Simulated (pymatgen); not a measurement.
# One pattern, four candidates

The powder pattern below belongs to one of these crystals of the rock salt type: KI (a = 7.07 Å), LiF (a = 4.03 Å), KCl (a = 6.29 Å) or KBr (a = 6.60 Å). It was simulated for Cu Kα₁ radiation (1.5406 Å). Which one?

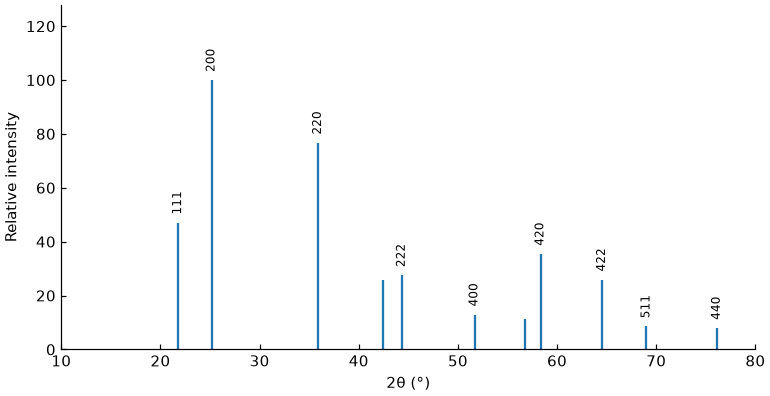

**Answer.** (420) stands at 2θ = 58.36°, so d = 1.5406 / (2 sin 29.180°) = 1.580 Å and a = d√20 = 7.07 Å. That is KI.

The run (pymatgen, X-ray powder pattern, KI) took 2.4 s on 1 thread of Arm Neoverse N1, shared host.
